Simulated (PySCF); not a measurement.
**H2Se (hydrogen selenide): BHLYP/def2-TZVPPD**

What is the vertical ionisation energy of H2Se (hydrogen selenide) at BHLYP/def2-TZVPPD? 

Program for the calculation: PySCF 2.14.0.

1 further run of the same task is left out (set aside as unsound or not needed).

**Measured values to compare with.**

NIST CCCBDB quotes, for the gas: dipole moment 0.63 D.

The runs below are set against these values where they give the same quantity.

### 1 The structure to begin with

H2Se: 3 atoms, total charge 0, spin state singlet. SMILES: `[SeH2]`. The coordinates come from a PBE0-D4/def2-TZVP relaxation.

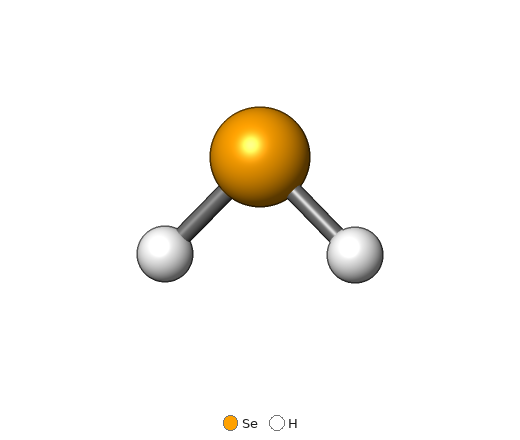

The structure, seen from a chosen angle (selenium orange, hydrogen white).

### 2 A single-point energy at BHLYP/def2-TZVPPD

File calc.py:

```python
from pyscf import gto, dft

mol = gto.Mole()
mol.atom = '''
Se       0.560660      -0.274700       0.280190
H        0.045430       1.091880       0.143880
H       -0.606090      -0.817190      -0.424060
'''
mol.basis = 'def2-tzvppd'
mol.verbose = 4
mol.max_memory = 1860
mol.build()

mf = dft.RKS(mol)
mf.xc = 'bhandhlyp'
mf.grids.level = 5
mf.conv_tol = 1e-10
mf.kernel()
if not mf.converged:
    mf = mf.newton().run(mf.mo_coeff, mf.mo_occ)

etot = mf.e_tot
print('E(%s) = %.9f' % ('BHLYP', etot))
```

On the command line:

```sh
OMP_NUM_THREADS=1 python calc.py
```

What it wrote:

```text
PySCF version 2.14.0

[INPUT] num. atoms = 3
[INPUT] num. electrons = 36
[INPUT] charge = 0
[INPUT] spin (= nelec alpha-beta = 2S) = 0
[INPUT] symmetry False subgroup None
[INPUT] Mole.unit = angstrom
[INPUT] Symbol           X                Y                Z      unit          X                Y                Z       unit  Magmom
[INPUT]  1 Se     0.560660000000  -0.274700000000   0.280190000000 AA    1.059493848999  -0.519107766418   0.529482362842 Bohr   0.0
[INPUT]  2 H      0.045430000000   1.091880000000   0.143880000000 AA    0.085850257839   2.063354160890   0.271893794802 Bohr   0.0
[INPUT]  3 H     -0.606090000000  -0.817190000000  -0.424060000000 AA   -1.145344106838  -1.544265291733  -0.801357260383 Bohr   0.0

nuclear repulsion = 24.7844452226509
number of shells = 33
number of NR pGTOs = 150
number of NR cGTOs = 91
basis = def2-tzvppd
ecp = {}

******** <class 'pyscf.dft.rks.RKS'> ********
method = RKS
initial guess = minao
damping factor = 0
level_shift factor = 0
DIIS = <class 'pyscf.scf.diis.CDIIS'>
diis_start_cycle = 1
diis_space = 8
diis_damp = 0
SCF conv_tol = 1e-10
SCF conv_tol_grad = None
SCF max_cycles = 50
direct_scf = True
direct_scf_tol = 1e-13
XC library pyscf.dft.libxc version 7.0.0
    S. Lehtola, C. Steigemann, M. J.T. Oliveira, and M. A.L. Marques.,  SoftwareX 7, 1–5 (2018)
XC functionals = bhandhlyp
    Defined through Gaussian implementation.
radial grids:
    Treutler-Ahlrichs [JCP 102, 346 (1995); DOI:10.1063/1.469408] (M4) radial grids

becke partition: Becke, JCP 88, 2547 (1988); DOI:10.1063/1.454033
pruning grids: <function nwchem_prune>
grids dens level: 5
symmetrized grids: False
atomic radii adjust function: <function treutler_atomic_radii_adjust>
small_rho_cutoff = 0
Set gradient conv threshold to 1e-05
Initial guess from minao.
tot grids = 91816
init E= -2401.74861759374
  HOMO = -0.286125668465746  LUMO = -0.00849630394705101  gap/eV = 7.55468
cycle= 1 E= -2402.72544109601  delta_E= -0.977  |g|= 0.226  |ddm|= 1.21
  HOMO = -0.29101770023754  LUMO = 0.00766286959710438  gap/eV = 8.12751
cycle= 2 E= -2402.73338266756  delta_E= -0.00794  |g|= 0.119  |ddm|= 0.251
  HOMO = -0.300362428993801  LUMO = 0.011734145635856  gap/eV = 8.49258
cycle= 3 E= -2402.73575400984  delta_E= -0.00237  |g|= 0.00897  |ddm|= 0.0815
  HOMO = -0.300184685056214  LUMO = 0.0119765850415119  gap/eV = 8.49434
cycle= 4 E= -2402.7357833408  delta_E= -2.93e-05  |g|= 0.00412  |ddm|= 0.0116
  HOMO = -0.300422275633492  LUMO = 0.0121658908609801  gap/eV = 8.50596
cycle= 5 E= -2402.73578782795  delta_E= -4.49e-06  |g|= 0.0011  |ddm|= 0.00421
  HOMO = -0.30021384902815  LUMO = 0.012172983995022  gap/eV = 8.50048
cycle= 6 E= -2402.73578812895  delta_E= -3.01e-07  |g|= 0.000254  |ddm|= 0.00114
  HOMO = -0.300281466124931  LUMO = 0.0121527804439223  gap/eV = 8.50177
cycle= 7 E= -2402.73578814352  delta_E= -1.46e-08  |g|= 2.62e-05  |ddm|= 0.000279
  HOMO = -0.300276129059368  LUMO = 0.0121548196934027  gap/eV = 8.50168
cycle= 8 E= -2402.73578814388  delta_E= -3.57e-10  |g|= 1.64e-06  |ddm|= 3.71e-05
  HOMO = -0.300276430370894  LUMO = 0.0121546846050355  gap/eV = 8.50168
cycle= 9 E= -2402.73578814388  delta_E= -8.19e-12  |g|= 1.87e-07  |ddm|= 4.05e-06
  HOMO = -0.300276406550825  LUMO = 0.0121546933346783  gap/eV = 8.50168
Extra cycle  E= -2402.73578814389  delta_E= -4.55e-13  |g|= 6.79e-08  |ddm|= 3.66e-07
converged SCF energy = -2402.73578814389
E(BHLYP) = -2402.735788144
```

Wall time 6.9 s (1 thread of Arm Neoverse V1, shared host); peak memory 0.42 GiB.

### 3 The doublet cation at the same level

File run.py:

```python
from pyscf import gto, dft

system = gto.M(
    atom=[
    ('Se', (0.560660, -0.274700, 0.280190)),
    ('H', (0.045430, 1.091880, 0.143880)),
    ('H', (-0.606090, -0.817190, -0.424060)),
],
    verbose=4,
    spin=1,
    charge=1,
    basis='def2-tzvppd',
    max_memory=1860,
)

mf = dft.UKS(system, xc='bhandhlyp')
mf.conv_tol = 1e-10
mf.grids.level = 5
mf.kernel()
if not mf.converged:
    mf = mf.newton().run(mf.mo_coeff, mf.mo_occ)

e_tot = mf.e_tot
print('Final energy', e_tot)
```

On the command line:

```sh
OMP_NUM_THREADS=1 python run.py
```

What it wrote:

```text
PySCF version 2.14.0

[INPUT] num. atoms = 3
[INPUT] num. electrons = 35
[INPUT] charge = 1
[INPUT] spin (= nelec alpha-beta = 2S) = 1
[INPUT] symmetry False subgroup None
[INPUT] Mole.unit = angstrom
[INPUT] Symbol           X                Y                Z      unit          X                Y                Z       unit  Magmom
[INPUT]  1 Se     0.560660000000  -0.274700000000   0.280190000000 AA    1.059493848999  -0.519107766418   0.529482362842 Bohr   0.0
[INPUT]  2 H      0.045430000000   1.091880000000   0.143880000000 AA    0.085850257839   2.063354160890   0.271893794802 Bohr   0.0
[INPUT]  3 H     -0.606090000000  -0.817190000000  -0.424060000000 AA   -1.145344106838  -1.544265291733  -0.801357260383 Bohr   0.0

nuclear repulsion = 24.7844452226509
number of shells = 33
number of NR pGTOs = 150
number of NR cGTOs = 91
basis = def2-tzvppd
ecp = {}

******** <class 'pyscf.dft.uks.UKS'> ********
method = UKS
initial guess = minao
damping factor = 0
level_shift factor = 0
DIIS = <class 'pyscf.scf.diis.CDIIS'>
diis_start_cycle = 1
diis_space = 8
diis_damp = 0
SCF conv_tol = 1e-10
SCF conv_tol_grad = None
SCF max_cycles = 50
direct_scf = True
direct_scf_tol = 1e-13
number electrons alpha = 18  beta = 17
XC library pyscf.dft.libxc version 7.0.0
    S. Lehtola, C. Steigemann, M. J.T. Oliveira, and M. A.L. Marques.,  SoftwareX 7, 1–5 (2018)
XC functionals = bhandhlyp
    Defined through Gaussian implementation.
radial grids:
    Treutler-Ahlrichs [JCP 102, 346 (1995); DOI:10.1063/1.469408] (M4) radial grids

becke partition: Becke, JCP 88, 2547 (1988); DOI:10.1063/1.454033
pruning grids: <function nwchem_prune>
grids dens level: 5
symmetrized grids: False
atomic radii adjust function: <function treutler_atomic_radii_adjust>
small_rho_cutoff = 0
Set gradient conv threshold to 1e-05
tot grids = 91816
init E= -2401.74861759374
[... the frontier-level lines of each cycle are left out ...]


cycle= 1 E= -2402.34187295357  delta_E= -0.593  |g|= 0.275  |ddm|= 0.932
cycle= 2 E= -2402.37103011234  delta_E= -0.0292  |g|= 0.21  |ddm|= 0.358
cycle= 3 E= -2402.37873825036  delta_E= -0.00771  |g|= 0.0176  |ddm|= 0.128
cycle= 4 E= -2402.37894420365  delta_E= -0.000206  |g|= 0.00476  |ddm|= 0.0301
cycle= 5 E= -2402.37896651582  delta_E= -2.23e-05  |g|= 0.00135  |ddm|= 0.0069
cycle= 6 E= -2402.37896892665  delta_E= -2.41e-06  |g|= 0.000579  |ddm|= 0.0024
cycle= 7 E= -2402.37896944207  delta_E= -5.15e-07  |g|= 0.000231  |ddm|= 0.000997
cycle= 8 E= -2402.37896957997  delta_E= -1.38e-07  |g|= 5.95e-05  |ddm|= 0.000671
cycle= 9 E= -2402.37896959011  delta_E= -1.01e-08  |g|= 9.44e-06  |ddm|= 0.000214
cycle= 10 E= -2402.37896959029  delta_E= -1.83e-10  |g|= 1.58e-06  |ddm|= 2.85e-05
cycle= 11 E= -2402.3789695903  delta_E= -1.41e-11  |g|= 3.98e-07  |ddm|= 3.26e-06
Extra cycle  E= -2402.37896959031  delta_E= -8.64e-12  |g|= 2.04e-07  |ddm|= 4.21e-07
converged SCF energy = -2402.37896959031  <S^2> = 0.75498796  2S+1 = 2.0049818
Final energy -2402.3789695903124
```

Run time: 13 s. Hardware: 1 thread of Arm Neoverse V1, shared host; peak memory 0.43 GiB.

### 4 Outcome

At BHLYP/def2-TZVPPD:

| quantity | value |
| --- | --- |
| singlet H2Se: total energy | -2402.73579 Eh |
| singlet H2Se: dipole moment | 0.72 D |
| singlet H2Se: HOMO energy | -8.17 eV |
| singlet H2Se: LUMO energy | 0.33 eV |
| singlet H2Se: HOMO–LUMO gap | 8.50 eV |
| doublet cation: total energy | -2402.37897 Eh |
| doublet cation: HOMO energy (highest over α and β) | -18.01 eV |
| doublet cation: LUMO energy (lowest over α and β) | -11.33 eV |
| doublet cation: ⟨S²⟩ | 0.755 |
| vertical ionisation energy (to the doublet cation) | 9.710 eV |

The vertical ionisation energy comes to 9.71 eV (224 kcal/mol). The negative HOMO energy of the first species, 8.17 eV, lies 1.54 eV below that difference. Mulliken charges (singlet H2Se) run from -0.09 on Se1 to +0.05 on H2; in a basis this large or diffuse they mean little. At BHLYP/def2-TZVPPD: The measured dipole moment is 0.63 D (NIST CCCBDB); the computed value is 0.09 D (14 %) too high. Mulliken charges (doublet cation) run from +0.20 on H2 to +0.60 on Se1; in a basis this large or diffuse they mean little.
